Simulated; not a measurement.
**Single-point calculation of GaP**

- system: GaP (2 atoms in the cell)
- method: DFT PBE+D3(BJ), scalar-relativistic, plane waves, PAW, no spin polarisation

The structure derives from an entry of the Crystallography Open Database. It belongs to a series of runs on one base structure; here: band edges and mean potential of the bulk. Figures and captions count atoms from 1; the log counts them from 0 in places.

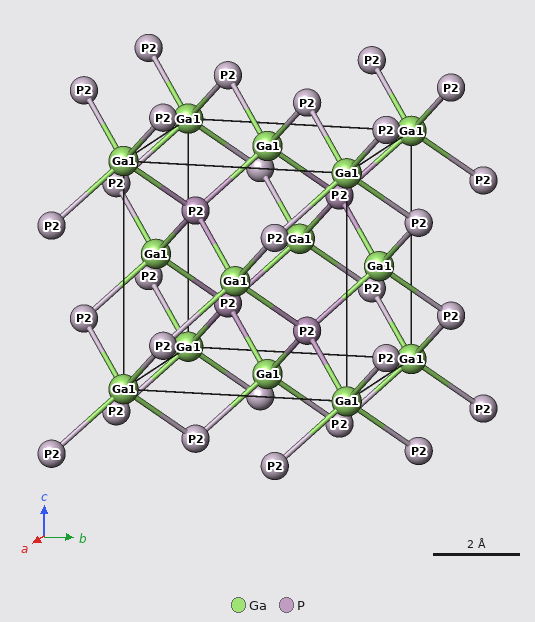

*The structure as given in the input (ball-and-stick view of the cell 4 times as large as that of the calculation, set on its symmetry axes, seen slightly off an axis; neighbours outside the cell are drawn fainter; atoms are numbered from 1 in the order of the input). An atom can appear more than once, as a periodic image.*

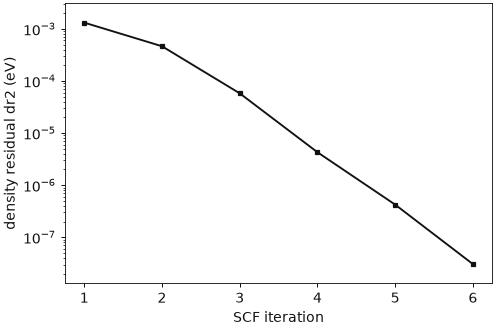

*Convergence of the self-consistent field: density residual dr2 against the SCF iteration.*

The residual falls at every step.

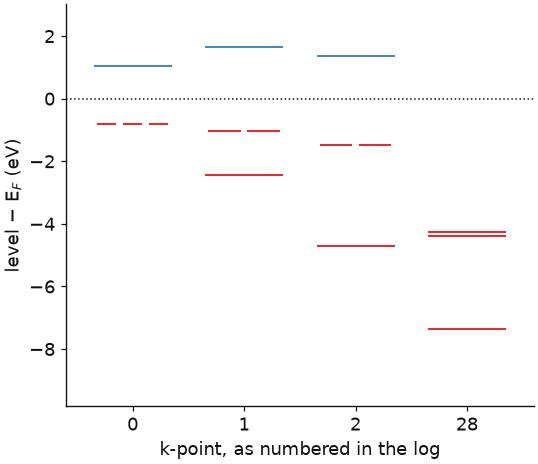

*Kohn–Sham levels near the Fermi level (dotted) at the few k-points that the log prints; levels within 0.02 eV of each other stand side by side.*

Among these points the highest filled and lowest empty levels are 1.85 eV apart; the gap on the full mesh, 1.64 eV, has an edge at a point that isn't printed.

The input and output of the run follow.

**Input**
```yaml
crystal:
  lattice:
    - [0.0, 2.722917412, 2.722917412]
    - [2.722917412, 0.0, 2.722917412]
    - [2.722917412, 2.722917412, 0.0]
  atoms:
    - { symbol: Ga, position: [0.0, 0.0, 0.0] }
    - { symbol: P, position: [0.75, 0.75, 0.75] }
basis:
  ecutwfc: 420
kpoints:
  mp_grid: { grid: [8, 8, 8] }
  band_path: { path: [VBM, CBM], npoints: 2 }
hamiltonian:
  xc: pbe
  dispersion: d3bj
scf:
  occupations: { method: gaussian, width: 0.02 }
output:
  forces: true
  stress: true
  eigenvalues: true
```

Run as:
```bash
dft run input.yaml --threads 4 --pin off --max-ram 10240MiB --backend cpu --events-out ev --progress --plain --runs-dir out
```

**The program's output**
```
Engine: dft, x86_64-unknown-linux-gnu
Pseudopotentials: kind: paw
Pseudopotential: Ga, paw, valence charge 13, recommended cutoff 420 eV (normal), Ga.paw
Pseudopotential: P, paw, valence charge 5, recommended cutoff 420 eV (normal), P.paw
Functional definition: PBE
  parameter kappa = 0.804
  parameter beta = 0.06672455060314922
  exchange = pbe_x(kappa = kappa, mu = beta*pi^2/3)
  correlation = pbe_c(beta = beta)
Crystal: 2 atoms, lattice volume = 40.377 Å³
Basis set: ecut = 420 eV, 749 PW (Γ), exchange–correlation on 54×54×54 points (8 copies of the dense FFT grid, shifted against one another)
Bands: 13, of which v1, the nominal top of the filled ones, is band 9 counted from 1 (8 counted from 0)
Symmetry: 24 space group operations
Space group: F-43m (ITA 216), of the structure as read, at distance tolerance 3.4e-5 Å
k-points: 29 of 512 (time reversal used)
Non-local potential: Ga, projectors of the file, l = 0: 2, l = 1: 2, l = 2: 3, l = 3: 1
Non-local potential: P, projectors of the file, l = 0: 2, l = 1: 2, l = 2: 2
PAW form: soft (Blöchl's): semilocal exchange-correlation on the pseudo side does not see the compensation charge
PAW one-centre angular grid: Ga, 590 points (default); XC on 64 Gauss nodes
PAW one-centre angular grid: P, 110 points (default); XC on 64 Gauss nodes
Initial density: superposition of atomic densities (neutral atoms: chi_scale 0, normalization atom), corrected by the library's trained network
Initial wavefunctions: pseudopotential atomic-orbital guess
Functional: x = pbe(κ = 0.804, μ = 0.2195149727645171), c = pbe(β = 0.06672455060314922)
SCF iter   1: F=—  HF=-4540.182135 eV  |F-HF|=—  |Δ(HF+E_count)|=         —  Δρ=1.57e-3  dr2=1.32e-3  ethr=1.77e-3  ⟨swp⟩=6.6  Hψ=2574  notcnv=0
preconditioner: auto → none  [insulator: Δε(μ)=1.626 eV  Ē_g=15.524 eV  σ=0.020 eV  W_gap=1.00  n_scr=14 (ndim 8)  ℏωp=24.8 eV  f_vac=0.011  D(μ)=0.00/eV (n_scr^D=0)  ε∞_Penn≈3.6]
SCF iter   2: F=—  HF=-4540.181261 eV  |F-HF|=—  |Δ(HF+E_count)|=   8.74e-4  Δρ=1.31e-3  dr2=4.65e-4  ethr=7.36e-6  ⟨swp⟩=2.6  Hψ=1008  notcnv=0
SCF iter   3: F=—  HF=-4540.181057 eV  |F-HF|=—  |Δ(HF+E_count)|=   2.04e-4  Δρ=4.38e-4  dr2=5.80e-5  ethr=2.58e-6  ⟨swp⟩=2.1  Hψ=736  notcnv=0
SCF iter   4: F=—  HF=-4540.181101 eV  |F-HF|=—  |Δ(HF+E_count)|=   4.36e-5  Δρ=1.27e-4  dr2=4.29e-6  ethr=3.22e-7  ⟨swp⟩=2.0  Hψ=646  notcnv=0
SCF iter   5: F=—  HF=-4540.181101 eV  |F-HF|=—  |Δ(HF+E_count)|=   7.21e-8  Δρ=3.10e-5  dr2=4.23e-7  ethr=2.38e-8  ⟨swp⟩=2.0  Hψ=639  notcnv=0
SCF iter   6: F=-4540.181101 eV  HF=-4540.181101 eV  |F-HF|=2.03e-8  |Δ(HF+E_count)|=   4.57e-7  Δρ=1.11e-5  dr2=3.05e-8  ethr=5.56e-10  ⟨swp⟩=7.0  Hψ=2013  notcnv=0
SCF 1 converged in 6 iterations: F = -4540.181101 eV  dr2 = 3.05e-8
  greatest PAW one-centre occupation: 0.994 electrons in one spin orbital (limit 2), on the Ga atom at site 0 (counted from 0), in its partial waves of l = 2
NSCF: frozen V_eff on 16 k-points
NSCF: frozen V_eff on 16 k-points
NSCF: frozen V_eff on 16 k-points
NSCF: frozen V_eff on 16 k-points
NSCF: frozen V_eff on 1 k-points
NSCF: frozen V_eff on 5 k-points
NSCF: frozen V_eff on 10 k-points
NSCF: frozen V_eff on 7 k-points
NSCF: frozen V_eff on 7 k-points
NSCF: frozen V_eff on 4 k-points
NSCF: frozen V_eff on 5 k-points
NSCF: frozen V_eff on 5 k-points
NSCF: frozen V_eff on 2 k-points
NSCF: frozen V_eff on 4 k-points
NSCF: frozen V_eff on 3 k-points
SCF converged after 6 iterations
Free energy (F): -4540.181101 eV
Harris-Foulkes:  -4540.181101 eV  (|F-HF|=2.03e-8)
Internal energy: -4540.181101 eV  (E = F + TS)
E sigma→0 (E₀):  -4540.181101 eV
Fermi energy:    7.937443 eV
--- Per-component energies (eV) ---
  E_band       = -57.745387
  E_kinetic    = 186.396520
  E_local      = -2198.729520  (includes V_loc(G=0)·N_el)
  E_nonlocal   = 458.831051
  E_hartree    = 1016.892152
  E_xc         = -130.829179
  E_vxc        = -119.094758  (∫ρ·V_xc dr)
  E_paw        = -2558.337683  (= ΣΔE_a)
  E_vpaw       = -418.925069  (= ΣTr[D̂ρ^β])
  E_aug_tail   = -0.000108  (compensation charges beyond the density's cutoff)
  E_ewald      = -1313.769422
  E_disp       = -0.634912  (pairwise vdW)
  E_smearing   = -0.000000  (= −TS)
  E_closure    = -0.000000  (closes the sum)
  Σ components = -4540.181101   (vs F -4540.181101, Δ=0.00e0)
--- Forces (eV/Å), atoms counted from 1 ---
  atom   1  Ga    -0.00000000     0.00000000    -0.00000000
  atom   2  P      0.00000000     0.00000000    -0.00000000
  max |Σ_I F_I| component: 2.08e-17 eV/Å
--- Stress (GPa, compression-positive) ---
       -0.000072       0.000000       0.000000
       -0.000000      -0.000072       0.000000
        0.000000       0.000000      -0.000072
  P = ⅓ Tr σ = -0.0001 GPa (-0.001 kbar)
--- Band table (eV; the first three rows and the last of 29) ---
  k-point 0: bands = ["-7.4172", "-7.4172", "-7.4172", "-7.3168", "-7.3168", "-5.3932", "7.1185", "7.1185", "7.1185", "8.9681", "11.0028", "11.0028", "11.0028"]
  k-point 1: bands = ["-7.4314", "-7.4125", "-7.4125", "-7.3169", "-7.3169", "-5.1900", "5.4904", "6.8877", "6.8877", "9.5843", "11.3530", "11.3530", "11.5912"]
  k-point 2: bands = ["-7.4623", "-7.4024", "-7.4024", "-7.3156", "-7.3156", "-4.6144", "3.2379", "6.4534", "6.4534", "9.2849", "11.8592", "11.8592", "13.4786"]
  k-point 28: bands = ["-7.5176", "-7.3782", "-7.3569", "-7.3321", "-7.3080", "-2.3225", "0.5597", "3.5316", "3.6861", "11.8200", "11.9921", "13.2283", "13.2621"]
```

**Key numbers**

```json
{"quantity": "outcome", "value": "converged"}
{"quantity": "space group (tolerance 0.01 Å)", "value": "F-43m (216)"}
{"quantity": "electrons treated", "value": "18"}
{"quantity": "free energy", "value": "−4540.1811 eV"}
{"quantity": "Fermi energy", "value": "7.937 eV"}
{"quantity": "gap on the k-point mesh", "value": "1.64 eV"}
{"quantity": "gap on the band path", "value": "1.59 eV"}
{"quantity": "pressure", "value": "0.00 GPa"}
{"quantity": "largest force (length of the vector)", "value": "under 0.001 eV/Å"}
{"quantity": "hardware", "value": "4 threads of Intel Xeon (Granite Rapids), 32 GiB of memory available, shared host"}
{"quantity": "wall time", "value": "0.92 s (CPU time 2.6 s)"}
{"quantity": "peak memory", "value": "0.36 GiB"}
```
